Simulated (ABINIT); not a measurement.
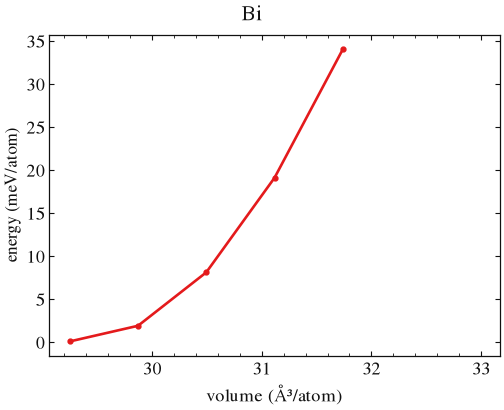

Plotted: energy against volume for Bi, space group Im-3m (No. 229).

Starting cell:
```
Bi
1.0
    -1.98143    1.98143    1.98143
     1.98143   -1.98143    1.98143
     1.98143    1.98143   -1.98143
Bi
1
Direct
  0.00000 0.00000 0.00000
```

Method: plane-wave DFT, no spin polarisation; energies at scaled volumes of the given cell, shape and fractions fixed, counted from the fit's minimum, third-order Birch-Murnaghan fit (ABINIT 10.8.3). Level: LDA.

| setting | value |
| --- | --- |
| k mesh | 9×9×9 |
| occupations | Fermi–Dirac |
| smearing width | 0.05 eV |
| potentials | JTH PAW LDA v2.0 |
| wave cutoff | 408.2 eV |
| program settings | ecut fine grid 816.342 eV |

The points at volume 32.36 Å³/atom and 32.98 Å³/atom are left out of the plot. What values does the calculation give there?

```json
{"volume (Å³/atom)": "32.36", "energy (meV/atom)": "51.68"}
{"volume (Å³/atom)": "32.98", "energy (meV/atom)": "72.89"}
```

Limits of the calculation: the fit and the printed pressures don't fully agree, or the minimum lies near the end of the range; pressures at fixed basis lie under the slope of the energies; spin-orbit coupling left out, heavy elements; the cutoff is too low for a sound stress, which is left out.

Cost: the LDA equation of state behind this needed 39 s of wall time on one thread of Arm Neoverse V1. Command: `abinit run.abi > log 2>&1`. The host was shared with other jobs.
